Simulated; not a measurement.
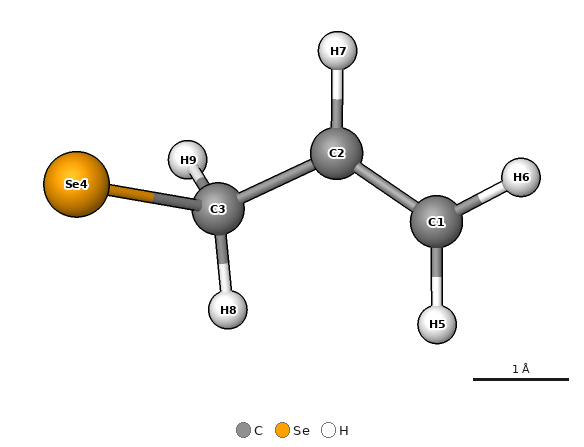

Figure 1. The structure as given in the input (ball-and-stick view, seen at a tilt; atoms are numbered from 1 in the order of the input).

# Molecular dynamics of C3H5Se (part 1 of 2)

C3H5Se, multiplicity 2, SMILES C=CC[Se], computed with UKS revPBE/6-31G*.

The geometry comes from this level: PBE0-D4/def2-TZVP. Figures and captions count atoms from 1; the log counts them from 0 in places.

## Input
```yaml
crystal:
  periodic: [false, false, false]
  atoms:
    - {symbol: C, position_ang: [0.343946, 1.301961, -0.483359]}
    - {symbol: C, position_ang: [0.091183, 0.363571, 0.419773]}
    - {symbol: C, position_ang: [-0.429280, -0.985292, 0.084736]}
    - {symbol: Se, position_ang: [0.907315, -2.357257, 0.467036]}
    - {symbol: H, position_ang: [0.169911, 1.131634, -1.541280]}
    - {symbol: H, position_ang: [0.731226, 2.272162, -0.196464]}
    - {symbol: H, position_ang: [0.289029, 0.551392, 1.471737]}
    - {symbol: H, position_ang: [-0.736045, -1.063833, -0.957987]}
    - {symbol: H, position_ang: [-1.278685, -1.260738, 0.718808]}
basis:
  gaussian: {orbitals: "6-31G*"}
magnetization: {spin_polarized: true, initial_magnetization: 1}
hamiltonian: {xc: {name: revPBE}}
md: {timestep: 1 fs, n_steps: 30, ensemble: nvt_nose_hoover, temperature: 500, initial_velocities: maxwell_boltzmann, seed: 914}
```

Run on 4 threads of Arm Neoverse V1, 23 GiB of memory available, shared host.

Launch command:
```bash
dft run in.yaml --threads 4 --pin off --events-out ev --progress --plain --max-ram 10444MiB
```

## What the program printed
```
Functional definition: revPBE
  name "revPBE"
  cite "Zhang & Yang, Phys. Rev. Lett. 80, 890 (1998) doi:10.1103/PhysRevLett.80.890"
  cite "Perdew, Burke & Ernzerhof, Phys. Rev. Lett. 77, 3865 (1996) doi:10.1103/PhysRevLett.77.3865"
  parameter kappa = 1.245
  parameter beta = 0.06672455060314922
  exchange = pbe_x(kappa = kappa, mu = beta*pi^2/3)
  correlation = pbe_c(beta = beta)
1085 factors; their error is unknown
mean field evaluation 1: about -68518.8406 eV, gradient 3.9e1 eV
mean field evaluation 2: about -68492.4169 eV, gradient 7.1e1 eV
mean field evaluation 4: about -68526.4031 eV, gradient 4.4e0 eV
mean field evaluation 8: about -68526.4973 eV, gradient 3.3e-1 eV
mean field evaluation 16: about -68526.4124 eV, gradient 1.1e-2 eV
mean field evaluation 32: about -68526.4124 eV, gradient 7.8e-5 eV
mean field -68526.41242236 eV, -2518.2992076510 hartree, gradient 9.0e-6 eV, S^2 0.752203; 4 other end points of the search recorded, 0 dependent functions left out
the calculation of the forces begins
reference -68526.41245536 eV, -2518.2992088639 hartree; 29, 28 occupied and 61, 62 virtual orbitals, 1085 factors
md step     0: t =     0.00 fs  T =   500.0 K  F+E_penalty+E_count = -68526.41242236 eV  E_kin = 0.452410 eV  conserved = -68525.96001236 eV  (137 SCF iters)
these checks for a lower state are left out or cut short: starts, cluster_reference, orbital_swaps, neighbouring_geometries, increment
1085 factors; their error is unknown
mean field evaluation 64: about -68526.3582 eV, gradient 2.2e-3 eV
mean field -68526.35817296 eV, -2518.2972140225 hartree, gradient 7.3e-6 eV, S^2 0.752153; 0 other end points of the search recorded, 0 dependent functions left out
the calculation of the forces begins
reference -68526.35820593 eV, -2518.2972152339 hartree; 29, 28 occupied and 61, 62 virtual orbitals, 1085 factors
md step     1: t =     1.00 fs  T =   444.3 K  F+E_penalty+E_count = -68526.35817296 eV  E_kin = 0.402008 eV  conserved = -68525.95616618 eV  (58 SCF iters)
[... from here on the SCF iterations and repeated set-up lines of each step are left out, up to the last step ...]
md step     2: t =     2.00 fs  T =   382.7 K  F+E_penalty+E_count = -68526.29965942 eV  E_kin = 0.346295 eV  conserved = -68525.95337451 eV  (57 SCF iters)
md step     3: t =     3.00 fs  T =   354.6 K  F+E_penalty+E_count = -68526.27640264 eV  E_kin = 0.320847 eV  conserved = -68525.95558934 eV  (56 SCF iters)
md step     4: t =     4.00 fs  T =   331.7 K  F+E_penalty+E_count = -68526.25861604 eV  E_kin = 0.300146 eV  conserved = -68525.95854395 eV  (55 SCF iters)
md step     5: t =     5.00 fs  T =   271.9 K  F+E_penalty+E_count = -68526.20362673 eV  E_kin = 0.245992 eV  conserved = -68525.95776174 eV  (55 SCF iters)
md step     6: t =     6.00 fs  T =   183.6 K  F+E_penalty+E_count = -68526.12054330 eV  E_kin = 0.166120 eV  conserved = -68525.95460918 eV  (58 SCF iters)
md step     7: t =     7.00 fs  T =   114.0 K  F+E_penalty+E_count = -68526.05526221 eV  E_kin = 0.103143 eV  conserved = -68525.95235945 eV  (55 SCF iters)
md step     8: t =     8.00 fs  T =    99.0 K  F+E_penalty+E_count = -68526.04200371 eV  E_kin = 0.089620 eV  conserved = -68525.95267877 eV  (56 SCF iters)
md step     9: t =     9.00 fs  T =   133.9 K  F+E_penalty+E_count = -68526.07601490 eV  E_kin = 0.121179 eV  conserved = -68525.95520788 eV  (56 SCF iters)
md step    10: t =    10.00 fs  T =   178.7 K  F+E_penalty+E_count = -68526.11907665 eV  E_kin = 0.161702 eV  conserved = -68525.95787113 eV  (55 SCF iters)
md step    11: t =    11.00 fs  T =   193.9 K  F+E_penalty+E_count = -68526.13263851 eV  E_kin = 0.175429 eV  conserved = -68525.95787527 eV  (58 SCF iters)
md step    12: t =    12.00 fs  T =   182.2 K  F+E_penalty+E_count = -68526.11881816 eV  E_kin = 0.164830 eV  conserved = -68525.95484645 eV  (57 SCF iters)
md step    13: t =    13.00 fs  T =   187.9 K  F+E_penalty+E_count = -68526.12198352 eV  E_kin = 0.170060 eV  conserved = -68525.95299244 eV  (58 SCF iters)
md step    14: t =    14.00 fs  T =   236.3 K  F+E_penalty+E_count = -68526.16792410 eV  E_kin = 0.213839 eV  conserved = -68525.95541999 eV  (58 SCF iters)
md step    15: t =    15.00 fs  T =   293.5 K  F+E_penalty+E_count = -68526.22233136 eV  E_kin = 0.265586 eV  conserved = -68525.95843758 eV  (57 SCF iters)
md step    16: t =    16.00 fs  T =   315.1 K  F+E_penalty+E_count = -68526.24095912 eV  E_kin = 0.285090 eV  conserved = -68525.95799464 eV  (60 SCF iters)
md step    17: t =    17.00 fs  T =   304.2 K  F+E_penalty+E_count = -68526.22790981 eV  E_kin = 0.275212 eV  conserved = -68525.95528625 eV  (60 SCF iters)
md step    18: t =    18.00 fs  T =   300.3 K  F+E_penalty+E_count = -68526.22216532 eV  E_kin = 0.271751 eV  conserved = -68525.95347761 eV  (59 SCF iters)
md step    19: t =    19.00 fs  T =   331.9 K  F+E_penalty+E_count = -68526.25086626 eV  E_kin = 0.300268 eV  conserved = -68525.95418072 eV  (60 SCF iters)
md step    20: t =    20.00 fs  T =   387.6 K  F+E_penalty+E_count = -68526.30329668 eV  E_kin = 0.350679 eV  conserved = -68525.95681394 eV  (54 SCF iters)
md step    21: t =    21.00 fs  T =   426.3 K  F+E_penalty+E_count = -68526.33990336 eV  E_kin = 0.385748 eV  conserved = -68525.95906330 eV  (56 SCF iters)
md step    22: t =    22.00 fs  T =   415.2 K  F+E_penalty+E_count = -68526.32849690 eV  E_kin = 0.375692 eV  conserved = -68525.95846319 eV  (56 SCF iters)
md step    23: t =    23.00 fs  T =   365.9 K  F+E_penalty+E_count = -68526.28005621 eV  E_kin = 0.331052 eV  conserved = -68525.95537272 eV  (56 SCF iters)
md step    24: t =    24.00 fs  T =   324.9 K  F+E_penalty+E_count = -68526.24064200 eV  E_kin = 0.294002 eV  conserved = -68525.95365345 eV  (57 SCF iters)
md step    25: t =    25.00 fs  T =   317.0 K  F+E_penalty+E_count = -68526.23485067 eV  E_kin = 0.286838 eV  conserved = -68525.95564768 eV  (57 SCF iters)
md step    26: t =    26.00 fs  T =   314.5 K  F+E_penalty+E_count = -68526.23429864 eV  E_kin = 0.284603 eV  conserved = -68525.95796435 eV  (55 SCF iters)
md step    27: t =    27.00 fs  T =   283.7 K  F+E_penalty+E_count = -68526.20481547 eV  E_kin = 0.256661 eV  conserved = -68525.95704524 eV  (54 SCF iters)
md step    28: t =    28.00 fs  T =   235.1 K  F+E_penalty+E_count = -68526.15753037 eV  E_kin = 0.212683 eV  conserved = -68525.95429894 eV  (55 SCF iters)
md step    29: t =    29.00 fs  T =   209.0 K  F+E_penalty+E_count = -68526.13192583 eV  E_kin = 0.189079 eV  conserved = -68525.95280174 eV  (56 SCF iters)
these checks for a lower state are left out or cut short: starts, cluster_reference, orbital_swaps, neighbouring_geometries, increment
1085 factors; their error is unknown
mean field -68526.15053016 eV, -2518.2895832903 hartree, gradient 8.4e-6 eV, S^2 0.752731; 0 other end points of the search recorded, 0 dependent functions left out
the calculation of the forces begins
reference -68526.15056335 eV, -2518.2895845100 hartree; 29, 28 occupied and 61, 62 virtual orbitals, 1085 factors
1085 factors; their error is unknown
mean field evaluation 480: about -68526.2425 eV, gradient 1.5e-1 eV
mean field evaluation 512: about -68524.4724 eV, gradient 4.2e0 eV
mean field -68526.15053016 eV, -2518.2895832903 hartree, gradient 8.4e-6 eV, S^2 0.752731; 5 other end points of the search recorded, 0 dependent functions left out
the calculation of the forces begins
reference -68526.15056335 eV, -2518.2895845100 hartree; 29, 28 occupied and 61, 62 virtual orbitals, 1085 factors
md step    30: t =    30.00 fs  T =   229.0 K  F+E_penalty+E_count = -68526.15053016 eV  E_kin = 0.207217 eV  conserved = -68525.95378787 eV  (124 SCF iters)
```

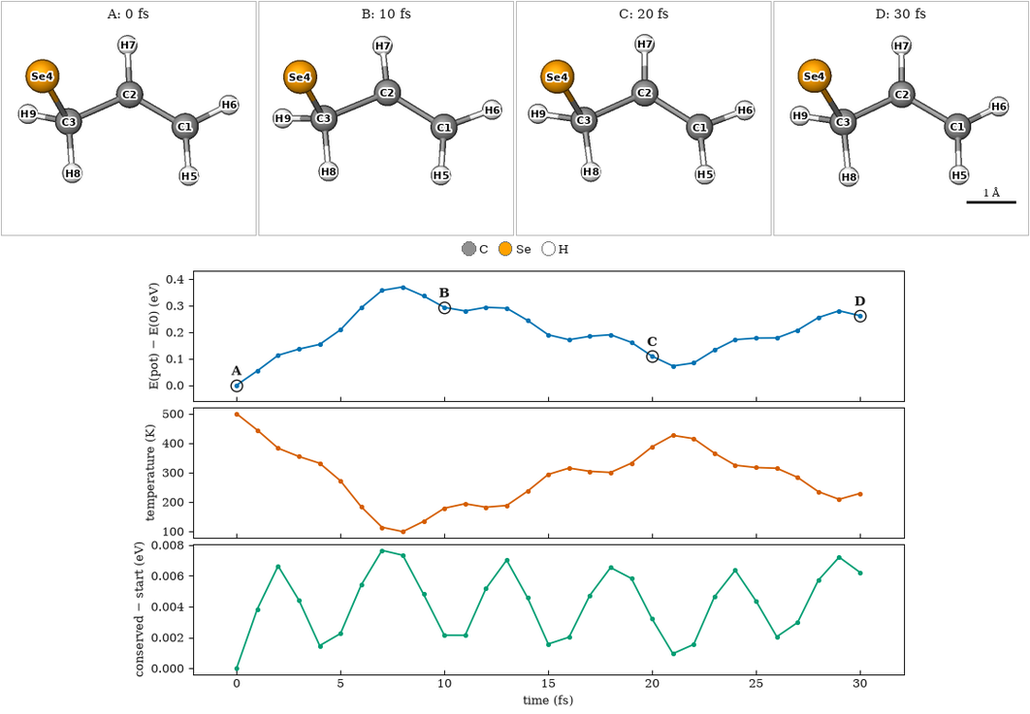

Figure 2. Frames of the molecular dynamics (ball-and-stick, seen at a tilt) above the curves, on which the letters mark them. The trajectory kept here has 31 frames over 30 fs. The temperature starts at 500 K, ranges from 99 to 500 K and averages 316 K over the second half. The potential energy ends 0.262 eV above its first value. The conserved quantity stays within 0.0077 eV. After an unweighted best fit of the last frame on the first, the root-mean-square displacement is 0.12 Å, and H5 has moved furthest (0.20 Å).

```
Total energy: -68526.15056335 eV, -2518.2895845100 hartree
Atom 0 at     0.385717     1.268486    -0.512195 Å, force    -0.190835     0.696132    -0.183892 eV/Å
Atom 1 at     0.017362     0.416987     0.457128 Å, force     0.823881     0.702002     0.455868 eV/Å
Atom 2 at    -0.489536    -0.883272     0.096347 Å, force    -2.138773    -2.272440    -0.097528 eV/Å
Atom 3 at     0.926047    -2.379292     0.463809 Å, force    -0.733885     0.719685    -0.281914 eV/Å
Atom 4 at     0.305582     0.980852    -1.587874 Å, force     0.114572     0.475012     0.611750 eV/Å
Atom 5 at     0.629144     2.285708    -0.182166 Å, force     0.355552     0.075806    -0.609136 eV/Å
Atom 6 at     0.166579     0.686324     1.517849 Å, force    -0.211412    -0.104925    -0.204789 eV/Å
Atom 7 at    -0.885444    -0.867278    -0.973053 Å, force     0.762164    -0.439828     0.870244 eV/Å
Atom 8 at    -1.408069    -1.181921     0.733025 Å, force     1.218736     0.148558    -0.560602 eV/Å
Dipole moment:    -0.245425     0.295703    -0.032084 e Å
```

## Trajectory as extended XYZ (Å, eV, eV/Å), 31 frames, from step=0 to step=30
```
9
Properties=species:S:1:pos:R:3:forces:R:3 step=0 time_fs=0.0 energy=-68526.41242 temperature=500.0
C     0.3439    1.3020   -0.4834    0.1875   0.6015  -0.5847
C     0.0912    0.3636    0.4198   -0.0793  -0.4098   0.6422
C    -0.4293   -0.9853    0.0847   -0.2929  -0.0526  -0.0730
Se    0.9073   -2.3573    0.4670    0.5170  -0.4907   0.1302
H     0.1699    1.1316   -1.5413   -0.0361  -0.0054  -0.3978
H     0.7312    2.2722   -0.1965    0.1311   0.3907   0.0636
H     0.2890    0.5514    1.4717    0.0591   0.0590   0.3871
H    -0.7360   -1.0638   -0.9580   -0.1486  -0.0164  -0.3733
H    -1.2787   -1.2607    0.7188   -0.3378  -0.0765   0.2059
9
Properties=species:S:1:pos:R:3:forces:R:3 step=1 time_fs=1.0 energy=-68526.35817 temperature=444.3
C     0.3444    1.3063   -0.4857    0.1907   0.2077   0.1222
C     0.0920    0.3658    0.4226   -0.1796  -0.4128   0.3591
C    -0.4206   -0.9978    0.0903    0.1924   0.5976  -0.0933
Se    0.9059   -2.3559    0.4661    0.6611  -0.6483   0.2006
H     0.1643    1.1003   -1.5204   -0.0566   0.0221  -0.9946
H     0.7491    2.2710   -0.2102    0.0818   0.4422   0.0477
H     0.2615    0.5548    1.4728    0.1677   0.1127   0.5979
H    -0.7313   -1.0721   -0.9349   -0.2073  -0.0464  -1.0045
H    -1.2756   -1.2594    0.6856   -0.8503  -0.2747   0.7649
9
Properties=species:S:1:pos:R:3:forces:R:3 step=2 time_fs=2.0 energy=-68526.29966 temperature=382.7
C     0.3450    1.3107   -0.4880    0.1874  -0.0997   0.5266
C     0.0927    0.3678    0.4258   -0.2391  -0.3337   0.2504
C    -0.4118   -1.0098    0.0957    0.3166   1.1158  -0.1600
Se    0.9046   -2.3546    0.4653    0.8019  -0.8218   0.2712
H     0.1581    1.0692   -1.5090   -0.0206   0.0930  -1.2158
H     0.7677    2.2742   -0.2236   -0.0196   0.3510  -0.0086
H     0.2357    0.5593    1.4797    0.2313   0.1238   0.5885
H    -0.7285   -1.0808   -0.9214   -0.1884  -0.0535  -1.3092
H    -1.2806   -1.2607    0.6597   -1.0693  -0.3749   1.0570
9
Properties=species:S:1:pos:R:3:forces:R:3 step=3 time_fs=3.0 energy=-68526.27640 temperature=354.6
C     0.3457    1.3151   -0.4898    0.1467  -0.3866   0.5024
C     0.0932    0.3695    0.4291   -0.2723  -0.1893   0.3228
C    -0.4028   -1.0210    0.1010   -0.1279   1.4507  -0.3095
Se    0.9033   -2.3534    0.4644    0.9382  -1.0093   0.3389
H     0.1517    1.0389   -1.5092    0.0900   0.2554  -0.9677
H     0.7861    2.2807   -0.2370   -0.1567   0.1601  -0.0817
H     0.2120    0.5650    1.4921    0.2608   0.0909   0.3565
H    -0.7275   -1.0900   -0.9205   -0.0630  -0.0338  -1.1458
H    -1.2958   -1.2655    0.6439   -0.8157  -0.3382   0.9842
9
Properties=species:S:1:pos:R:3:forces:R:3 step=4 time_fs=4.0 energy=-68526.25862 temperature=331.7
C     0.3466    1.3192   -0.4912    0.0715  -0.6911   0.1906
C     0.0935    0.3710    0.4327   -0.2968  -0.0131   0.4787
C    -0.3938   -1.0310    0.1061   -0.9911   1.6471  -0.5397
Se    0.9022   -2.3524    0.4636    1.0718  -1.2016   0.4007
H     0.1462    1.0111   -1.5187    0.2426   0.4862  -0.4228
H     0.8030    2.2887   -0.2512   -0.2980  -0.0579  -0.1424
H     0.1908    0.5715    1.5080    0.2759   0.0313   0.0016
H    -0.7271   -1.0995   -0.9305    0.1324   0.0048  -0.6257
H    -1.3188   -1.2736    0.6376   -0.2082  -0.2058   0.6590
9
Properties=species:S:1:pos:R:3:forces:R:3 step=5 time_fs=5.0 energy=-68526.20363 temperature=271.9
C     0.3475    1.3227   -0.4925   -0.0131  -1.0014  -0.1665
C     0.0935    0.3725    0.4367   -0.3221   0.1572   0.5946
C    -0.3856   -1.0396    0.1108   -1.9170   1.7854  -0.7983
Se    0.9012   -2.3514    0.4629    1.2047  -1.3842   0.4556
H     0.1430    0.9880   -1.5323    0.3819   0.7095   0.1499
H     0.8171    2.2961   -0.2667   -0.4122  -0.2349  -0.1685
H     0.1723    0.5784    1.5238    0.2906  -0.0305  -0.3434
H    -0.7254   -1.1090   -0.9466    0.3239   0.0505  -0.0029
H    -1.3439   -1.2837    0.6376    0.4634  -0.0515   0.2793
9
Properties=species:S:1:pos:R:3:forces:R:3 step=6 time_fs=6.0 energy=-68526.12054 temperature=183.6
C     0.3484    1.3254   -0.4939   -0.0884  -1.2917  -0.4023
C     0.0933    0.3741    0.4412   -0.3490   0.2941   0.5848
C    -0.3790   -1.0468    0.1148   -2.6294   1.9168  -1.0162
Se    0.9004   -2.3507    0.4622    1.3346  -1.5445   0.5046
H     0.1434    0.9716   -1.5444    0.4683   0.8568   0.5646
H     0.8272    2.3013   -0.2839   -0.4770  -0.3260  -0.1500
H     0.1566    0.5849    1.5364    0.3087  -0.0747  -0.5763
H    -0.7206   -1.1180   -0.9626    0.4535   0.0948   0.5133
H    -1.3645   -1.2943    0.6402    0.9786   0.0744  -0.0224
9
Properties=species:S:1:pos:R:3:forces:R:3 step=7 time_fs=7.0 energy=-68526.05526 temperature=114.0
C     0.3493    1.3271   -0.4956   -0.1474  -1.5399  -0.4513
C     0.0928    0.3760    0.4461   -0.3747   0.3822   0.4129
C    -0.3745   -1.0525    0.1179   -3.0136   2.0557  -1.1448
Se    0.8997   -2.3501    0.4616    1.4559  -1.6742   0.5482
H     0.1484    0.9634   -1.5511    0.4867   0.8924   0.7441
H     0.8328    2.3034   -0.3025   -0.4824  -0.3130  -0.0870
H     0.1438    0.5908    1.5435    0.3280  -0.0893  -0.6436
H    -0.7115   -1.1261   -0.9738    0.4974   0.1329   0.8216
H    -1.3758   -1.3041    0.6426    1.2502   0.1533  -0.2002
9
Properties=species:S:1:pos:R:3:forces:R:3 step=8 time_fs=8.0 energy=-68526.04200 temperature=99.0
C     0.3500    1.3275   -0.4977   -0.1844  -1.7202  -0.2978
C     0.0920    0.3782    0.4514   -0.3972   0.4133   0.0810
C    -0.3724   -1.0565    0.1202   -3.0460   2.2002  -1.1623
Se    0.8992   -2.3498    0.4610    1.5617  -1.7683   0.5865
H     0.1580    0.9638   -1.5507    0.4367   0.8049   0.6694
H     0.8337    2.3025   -0.3219   -0.4321  -0.2035   0.0133
H     0.1341    0.5958    1.5444    0.3443  -0.0697  -0.5333
H    -0.6976   -1.1330   -0.9770    0.4543   0.1626   0.8917
H    -1.3750   -1.3125    0.6431    1.2627   0.1808  -0.2485
```

Run time: the run behind this (9 atoms in its input) took 87 s on 4 threads of Arm Neoverse V1. The machine was shared with other jobs. The program was a development build.
